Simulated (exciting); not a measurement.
**Energy of HfGe along an even scaling of the cell**

System: HfGe (Pm-3m, 2 atoms in the cell).
Method: Kohn-Sham DFT of a periodic cell, LDA, all-electron LAPW+lo, shipped species files, no spin polarisation (exciting sodium).

The 7 runs differ only in the geometry, by an even scaling of the cell at fixed fractional positions. The structure was made by swapping elements on the sites of another compound; it need not be a known phase.

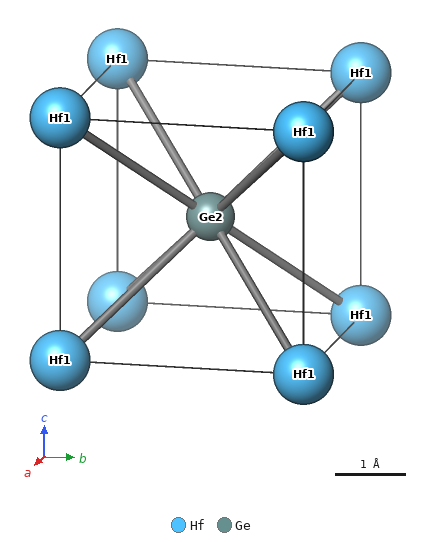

Figure 1. The structure of run 4 (ball-and-stick view of the cell of the calculation, seen slightly off an axis; atoms are numbered from 1 in the order of the input). An atom can appear more than once, as a periodic image.

**Input of run 4**
```
<input>
  <title>HfGe</title>
  <structure speciespath="./" tshift="false">
    <crystal scale="1.88972612463">
      <basevect>3.595769310000 0.000000000000 0.000000000000</basevect>
      <basevect>0.000000000000 3.595769310000 0.000000000000</basevect>
      <basevect>0.000000000000 0.000000000000 3.595769310000</basevect>
    </crystal>
    <species speciesfile="Hf.xml" rmt="2.3">
      <atom coord="0.000000000000 0.000000000000 0.000000000000"/>
    </species>
    <species speciesfile="Ge.xml" rmt="2">
      <atom coord="0.500000000000 0.500000000000 0.500000000000"/>
    </species>
  </structure>
  <groundstate do="fromscratch" ngridk="4 4 4" rgkmax="9" gmaxvr="14" lmaxapw="10" lmaxmat="10" lmaxvr="8" xctype="LDA_PW" stype="Fermi Dirac" swidth="0.00499791" nempty="14" ValenceRelativity="iora*" epsengy="1e-05" epspot="1e-05" maxscl="60" outputlevel="normal"/>
</input>
```

Command:
```bash
OMP_NUM_THREADS=1 exciting_smp
```

Lattice vectors (Å) and fractional positions of run 4:
```
   3.595769    0.000000    0.000000
   0.000000    3.595769    0.000000
   0.000000    0.000000    3.595769
Hf  0.000000  0.000000  0.000000
Ge  0.500000  0.500000  0.500000
```

Run 5 has the same physical settings and fractional positions; its lattice vectors (Å) are:
```
   3.619583    0.000000    0.000000
   0.000000    3.619583    0.000000
   0.000000    0.000000    3.619583
```

**Results, with one run withheld**

| run | volume per atom (Å³) | free energy per atom, from the lowest run given (meV) |
| --- | --- | --- |
| 1 | 21.851 | 0.00 |
| 2 | 22.316 | 52.80 |
| 3 | 22.781 | 107.17 |
| 4 | 23.246 | 163.58 |
| 5 | 23.711 | ? |
| 6 | 24.176 | 283.38 |
| 7 | 24.641 | 344.67 |

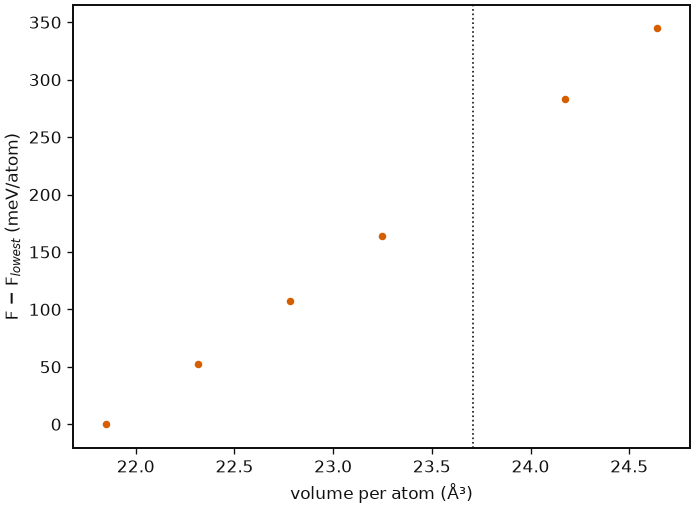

Figure 2. Free energy per atom of the runs given; the dotted line marks run 5.

Fit the runs given and predict run 5.

A cubic polynomial in V^(−2/3) (the Birch–Murnaghan form), fitted to the 6 runs given, misses them by at most 0.39 meV per atom. With x = V^(−2/3) − 0.12317 Å⁻², it reads F = 150.05 − 34720 x + 7.0694e+05 x² − 2.5979e+06 x³ (meV per atom). At run 5 it gives 222.64 meV per atom, and the run itself gives 222.77. The fit has no minimum inside this range.

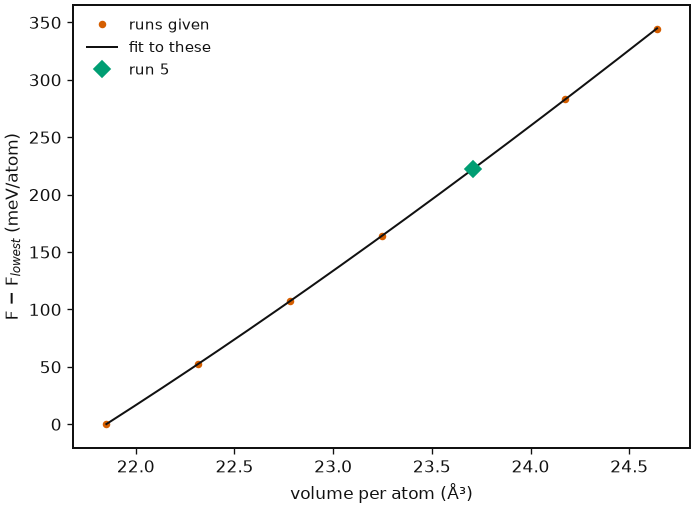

Figure 3. The fit and the withheld run.

**Some lines of the output (run 5)**
```
[...]
 Fermi energy                               :         0.28278945
 DOS at Fermi energy (states/Ha/cell)       :        75.60226684
 Absolute change in total energy   (target) :  0.609065E-04  ( 0.100000E-04)
 Total energy                               :    -17184.98898292
 DOS at Fermi energy (states/Ha/cell)       :        75.60224183
 Absolute change in total energy   (target) :  0.568476E-04  ( 0.100000E-04)
 Total energy                               :    -17184.98897712
 DOS at Fermi energy (states/Ha/cell)       :        75.60224328
 Absolute change in total energy   (target) :  0.579933E-05  ( 0.100000E-04)
 Total energy                               :    -17184.98897815
 DOS at Fermi energy (states/Ha/cell)       :        75.60224325
 Absolute change in total energy   (target) :  0.102997E-05  ( 0.100000E-04)
 Total energy                               :    -17184.98897821
 DOS at Fermi energy (states/Ha/cell)       :        75.60224269
```

Notes: Spin–orbit coupling is left out, which matters for Hf.

Run times: 7 timed runs behind this (LDA equation of state; inputs of 2 atoms) needed 61 to 80 s of wall time each (median 66 s), on one thread of AMD EPYC 7R43 (Zen 3). The hosts were shared, so the times are rough.
